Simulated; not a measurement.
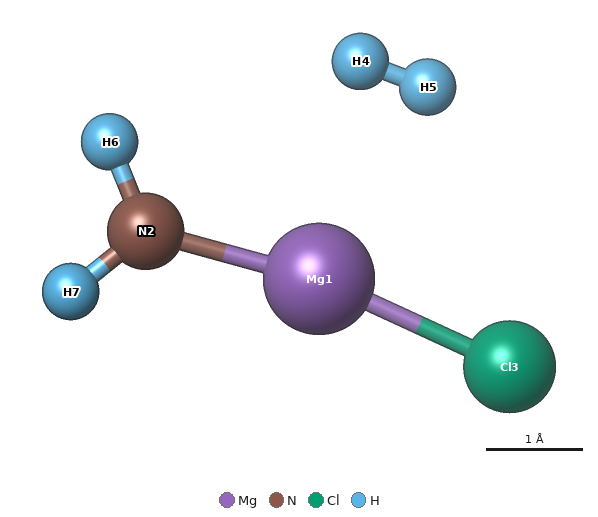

Figure 1. The structure as given in the input (ball-and-stick view, seen on its broad side; atoms are numbered from 1 in the order of the input). Sticks mark near contacts. Bond lengths as drawn: Cl–Mg 2.19 Å, H–H 0.75 Å, H–N 1.01 Å and Mg–N 1.88 Å.

## Run report: MgNH$_{4}$Cl, nudged elastic band

MgNH$_{4}$Cl, computed with RKS PBE0-D4/def2-SVP.

Figures and captions count atoms from 1; the log counts them from 0 in places.

The input:
```yaml
crystal:
  periodic: [false, false, false]
  atoms:
    - {symbol: Mg, position_ang: [-0.373108, 0.234933, -0.730975]}
    - {symbol: N, position_ang: [1.242482, -0.592878, -0.248987]}
    - {symbol: Cl, position_ang: [-2.140180, 1.170916, -1.630628]}
    - {symbol: H, position_ang: [-0.798653, 0.313441, 1.538148]}
    - {symbol: H, position_ang: [-1.440548, 0.608516, 1.275110]}
    - {symbol: H, position_ang: [1.528206, -0.871660, 0.677437]}
    - {symbol: H, position_ang: [1.981800, -0.863269, -0.880205]}
basis:
  gaussian: {orbitals: def2-SVP}
hamiltonian: {xc: pbe0, dispersion: d4}
neb:
  images: 5
  climbing: true
  max_iterations: 40
  initial_path: idpp
  final_atoms:
    - {symbol: Mg, position_ang: [-1.120322, 0.604138, 0.029036]}
    - {symbol: N, position_ang: [0.807719, -0.401200, 0.164195]}
    - {symbol: Cl, position_ang: [-1.418187, 0.355135, -2.172502]}
    - {symbol: H, position_ang: [1.224953, -0.458979, 1.087038]}
    - {symbol: H, position_ang: [-1.679255, 1.182365, 1.538185]}
    - {symbol: H, position_ang: [0.715332, -1.346020, -0.196813]}
    - {symbol: H, position_ang: [1.469760, 0.064562, -0.449240]}
```

Hardware: 2 CPU threads, shared host.

Launched with:
```bash
dft run in.yaml --threads 2 --pin off --events-out ev --progress --plain --max-ram 4352MiB
```

Log:
```
Functional definition: PBE0
  name "PBE0"
  cite "Adamo & Barone, J. Chem. Phys. 110, 6158 (1999) doi:10.1063/1.478522"
  cite "Perdew, Burke & Ernzerhof, Phys. Rev. Lett. 77, 3865 (1996) doi:10.1103/PhysRevLett.77.3865"
  parent pbe
  parameter a = 0.25
  parameter kappa = 0.804
  parameter beta = 0.06672455060314922
  exchange = (1 - a)*pbe_x(kappa = kappa, mu = beta*pi^2/3) + a*exact_x
  correlation = pbe_c(beta = beta)
691 factors; integrals over basis functions are off by at most 3.5e-4 eV
mean field evaluation 1: about -19500.8355 eV, gradient 5.8e1 eV
mean field evaluation 2: about -19478.2863 eV, gradient 1.0e2 eV
mean field evaluation 4: about -19508.1521 eV, gradient 5.4e0 eV
mean field evaluation 8: about -19508.2783 eV, gradient 1.4e-1 eV
mean field evaluation 16: about -19508.2783 eV, gradient 1.9e-5 eV
mean field -19508.27833950 eV, -716.9160057907 hartree, gradient 1.9e-5 eV, S^2 0.000000; 0 other end points of the search recorded, 0 dependent functions left out
the calculation of the forces begins
reference -19508.27837291 eV, -716.9160070183 hartree; 20, 20 occupied and 50, 50 virtual orbitals, 691 factors
690 factors; integrals over basis functions are off by at most 1.3e-3 eV
mean field -19509.11872605 eV, -716.9468894268 hartree, gradient 5.7e-5 eV, S^2 0.000000; 0 other end points of the search recorded, 0 dependent functions left out
[... from here on the field's lines of each further geometry are left out, up to the last ...]
WARN: NEB end point (image 0): max|allowed force component| = 3.576e-1 eV/Å (the criterion of neb.relax_end_points is 1.000e-2). That is over neb.f_tol: it is no minimum, so the barrier can be far off. Relax it first
WARN: NEB end point (image 6): max|allowed force component| = 2.698e-1 eV/Å (the criterion of neb.relax_end_points is 1.000e-2). That is over neb.f_tol: it is no minimum, so the barrier can be far off. Relax it first
NEB iter   1: max|band force component| = 4.705e0 eV/Å  barrier→ = 3.7897 eV  barrier← = 4.6361 eV  Δτ_max = 0.2000 Å  (179 SCF iters)
NEB iter   2: max|band force component| = 3.692e0 eV/Å  barrier→ = 2.6415 eV  barrier← = 3.4880 eV  Δτ_max = 0.2000 Å  (146 SCF iters)
NEB iter   3: max|band force component| = 4.124e0 eV/Å  barrier→ = 1.6429 eV  barrier← = 2.4894 eV  Δτ_max = 0.1025 Å  (141 SCF iters)
NEB iter   4: max|band force component| = 2.620e0 eV/Å  barrier→ = 1.1872 eV  barrier← = 2.0337 eV  Δτ_max = 0.1042 Å  (143 SCF iters)
NEB iter   5: max|band force component| = 1.154e0 eV/Å  barrier→ = 0.7512 eV  barrier← = 1.5977 eV  Δτ_max = 0.1044 Å  (144 SCF iters)
NEB iter   6: max|band force component| = 1.076e0 eV/Å  barrier→ = 0.4954 eV  barrier← = 1.3419 eV  Δτ_max = 0.1016 Å  (143 SCF iters)
NEB iter   7: max|band force component| = 5.391e-1 eV/Å  barrier→ = 0.3656 eV  barrier← = 1.2121 eV  CI = image 3  Δτ_max = 0.1326 Å  (145 SCF iters)
NEB iter   8: max|band force component| = 7.881e-1 eV/Å  barrier→ = 0.4550 eV  barrier← = 1.3015 eV  CI = image 3  Δτ_max = 0.0650 Å  (142 SCF iters)
NEB iter   9: max|band force component| = 1.961e-1 eV/Å  barrier→ = 0.4078 eV  barrier← = 1.2543 eV  CI = image 3  Δτ_max = 0.0410 Å  (145 SCF iters)
NEB iter  10: max|band force component| = 7.055e-2 eV/Å  barrier→ = 0.4050 eV  barrier← = 1.2514 eV  CI = image 3  Δτ_max = 0.0604 Å  (147 SCF iters)
the calculation of the forces begins
reference -19508.51475057 eV, -716.9246937370 hartree; 20, 20 occupied and 50, 50 virtual orbitals, 694 factors
these checks for a lower state are left out or cut short: stability, starts, cluster_reference, orbital_swaps, neighbouring_geometries, increment
691 factors; integrals over basis functions are off by at most 1.2e-3 eV
mean field evaluation 768: about -19507.8712 eV, gradient 2.8e-4 eV
mean field -19507.87120602 eV, -716.9010439112 hartree, gradient 6.5e-6 eV, S^2 0.000000; 0 other end points of the search recorded, 0 dependent functions left out
the calculation of the forces begins
reference -19507.87124066 eV, -716.9010451841 hartree; 20, 20 occupied and 50, 50 virtual orbitals, 691 factors
NEB iter  11: max|band force component| = 3.772e-2 eV/Å  barrier→ = 0.4026 eV  barrier← = 1.2491 eV  CI = image 3  Δτ_max = 0.0000 Å  (912 SCF iters)
```

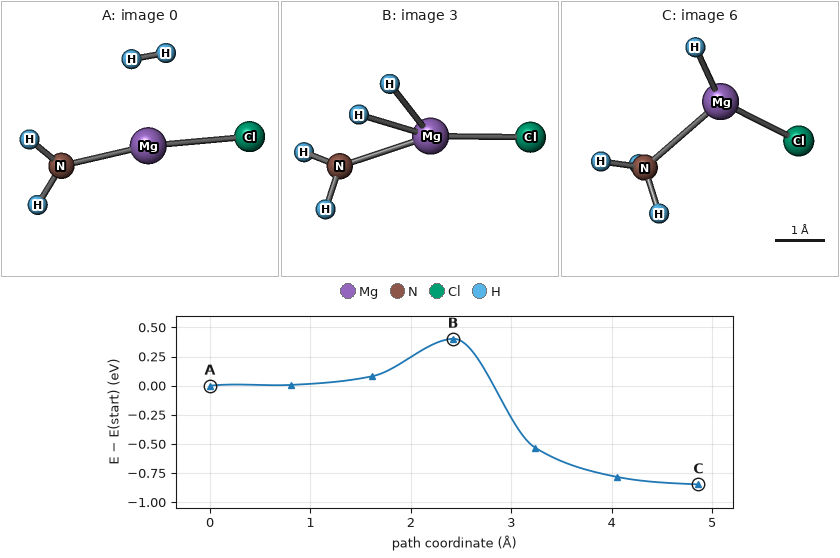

Figure 2. Images of the last band (counted from 0; ball-and-stick, seen at a tilt) above the energy along the path; the line is a cubic interpolation that uses the forces. The highest image is number 3, 0.403 eV above the start and 1.249 eV above the end (the climbing image); the end lies 0.846 eV below the start. The path is 4.86 Å long. The band converged in 11 iterations. The end points carry forces over 0.1 eV/Å, so they aren't fully relaxed minima and the barriers are approximate.

```
Total energy: -19507.95627963 eV, -716.9041703087 hartree
Atom 0 at    -0.822913     0.273051    -0.577472 Å, force     0.047920    -0.005250     0.004562 eV/Å
Atom 1 at     0.856479    -0.549402     0.109431 Å, force    -0.022105     0.002090    -0.004932 eV/Å
Atom 2 at    -2.385111     0.709779    -2.075918 Å, force    -0.025045     0.001052    -0.010575 eV/Å
Atom 3 at     0.193508     0.405202     1.023935 Å, force    -0.042006    -0.002564     0.028554 eV/Å
Atom 4 at    -0.540709     0.984012     1.240664 Å, force     0.029331     0.002015    -0.011098 eV/Å
Atom 5 at     0.899863    -1.494610     0.493433 Å, force     0.015536     0.010600    -0.007413 eV/Å
Atom 6 at     1.798882    -0.328033    -0.214174 Å, force    -0.003631    -0.007943     0.000901 eV/Å
Dipole moment:     0.619650    -0.305185     0.355654 e Å
```

The last band as extended XYZ (Å, eV, eV/Å):
```
7
Properties=species:S:1:pos:R:3:forces:R:3 image=0 energy=-19508.35882
Mg   -0.3731    0.2349   -0.7310    0.1581  -0.0798   0.0309
N     1.2425   -0.5929   -0.2490   -0.2709   0.1448  -0.0792
Cl   -2.1402    1.1709   -1.6306   -0.2187   0.1158  -0.1054
H    -0.7987    0.3134    1.5381    0.3421  -0.1594   0.1695
H    -1.4405    0.6085    1.2751   -0.3576   0.1629  -0.1221
H     1.5282   -0.8717    0.6774    0.1036  -0.0917   0.2916
H     1.9818   -0.8633   -0.8802    0.2435  -0.0926  -0.1853
7
Properties=species:S:1:pos:R:3:forces:R:3 image=1 energy=-19508.35183
Mg   -0.4952    0.1181   -0.7916    0.0090  -0.0013   0.0042
N     1.1309   -0.6542   -0.2277    0.0139  -0.0025  -0.0078
Cl   -2.3153    0.9827   -1.6998    0.0029   0.0060   0.0091
H    -0.4077    0.6775    1.4695   -0.0147  -0.0020   0.0055
H    -1.1542    0.8520    1.4434   -0.0196   0.0052  -0.0010
H     1.2404   -1.2912    0.5570    0.0112   0.0163   0.0050
H     2.0012   -0.6849   -0.7510   -0.0027  -0.0216  -0.0150
7
Properties=species:S:1:pos:R:3:forces:R:3 image=2 energy=-19508.27772
Mg   -0.6308    0.0941   -0.7680    0.0228  -0.0313  -0.0835
N     0.9780   -0.6601   -0.1049    0.0412  -0.0571  -0.0259
Cl   -2.4134    0.8320   -1.8450    0.0109   0.0175   0.0534
H    -0.1179    0.6615    1.2925   -0.0784   0.0759   0.0772
H    -0.7625    1.0685    1.4509   -0.0687   0.0494   0.0362
H     1.0272   -1.5419    0.3998    0.0391  -0.0145  -0.0082
H     1.9196   -0.4541   -0.4255    0.0331  -0.0399  -0.0493
7
Properties=species:S:1:pos:R:3:forces:R:3 image=3 energy=-19507.95625
Mg   -0.8229    0.2731   -0.5775    0.0479  -0.0053   0.0046
N     0.8565   -0.5494    0.1094   -0.0221   0.0021  -0.0049
Cl   -2.3851    0.7098   -2.0759   -0.0250   0.0011  -0.0106
H     0.1935    0.4052    1.0239   -0.0420  -0.0026   0.0286
H    -0.5407    0.9840    1.2407    0.0293   0.0020  -0.0111
H     0.8999   -1.4946    0.4934    0.0155   0.0106  -0.0074
H     1.7989   -0.3280   -0.2142   -0.0036  -0.0079   0.0009
7
Properties=species:S:1:pos:R:3:forces:R:3 image=4 energy=-19508.88888
Mg   -1.0096    0.5007   -0.4039   -0.1492   0.1856   0.1374
N     0.8352   -0.5092    0.1736   -0.0251  -0.0115   0.0169
Cl   -2.2528    0.5105   -2.2477    0.0794  -0.1031  -0.0764
H     0.6673    0.0905    1.0009    0.3667  -0.2242  -0.0040
H    -0.8510    1.1901    1.1935   -0.2120   0.1338  -0.0103
H     0.8514   -1.4795    0.4916   -0.0257  -0.0020  -0.0485
H     1.7595   -0.3032   -0.2081   -0.0339   0.0213  -0.0151
7
Properties=species:S:1:pos:R:3:forces:R:3 image=5 energy=-19509.14025
Mg   -1.0664    0.6274   -0.2360   -0.0052   0.0328   0.0587
N     0.7990   -0.4587    0.1924   -0.0278   0.0059   0.0048
Cl   -1.9304    0.2138   -2.2564    0.0682  -0.0508  -0.0068
H     1.0190   -0.0548    1.1053    0.0834  -0.0322   0.0236
H    -1.1605    1.4481    1.2717   -0.0632   0.0501   0.0120
H     0.7276   -1.4684    0.3302   -0.0191   0.0005  -0.0527
H     1.6117   -0.3075   -0.4074   -0.0362  -0.0062  -0.0396
7
Properties=species:S:1:pos:R:3:forces:R:3 image=6 energy=-19509.20531
Mg   -1.0759    0.6808   -0.0051   -0.0546   0.0713   0.1177
N     0.7832   -0.4391    0.1846   -0.2698   0.1734   0.0081
Cl   -1.4518    0.2456   -2.1654   -0.0270  -0.0307  -0.1535
H     1.2215   -0.4381    1.0995    0.1461  -0.0244   0.2238
H    -1.5518    1.4369    1.4529    0.0043   0.0038   0.0207
H     0.6173   -1.4052   -0.0815   -0.0027  -0.2596  -0.0588
H     1.4575   -0.0809   -0.4851    0.2037   0.0662  -0.1580
```

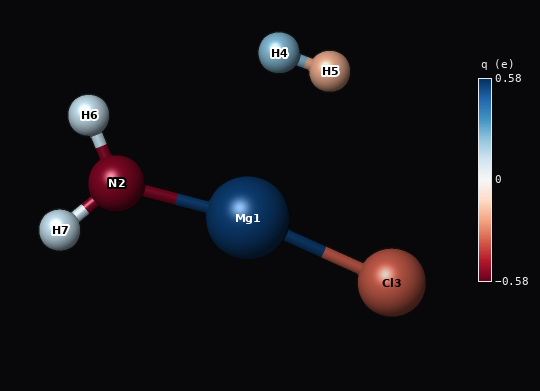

Figure 3. Mulliken charges, as the colour of each atom (ball-and-stick view, seen on its broad side; atoms are numbered from 1 in the order of the input). By element: Mg +0.55, N −0.55, Cl −0.34 and H −0.20 to +0.25 e.

Summary:

```csv
quantity,value
outcome,converged
"highest image above the start",0.403 eV
"highest image above the end",1.249 eV
dipole moment (one image of the band),3.73 D
wall time,79 s (CPU time 2.4 min)
peak memory,0.4 GiB
```

Hardware: 2 threads of Intel Xeon at 2.3 GHz. The machine was shared, and the program was a development build.
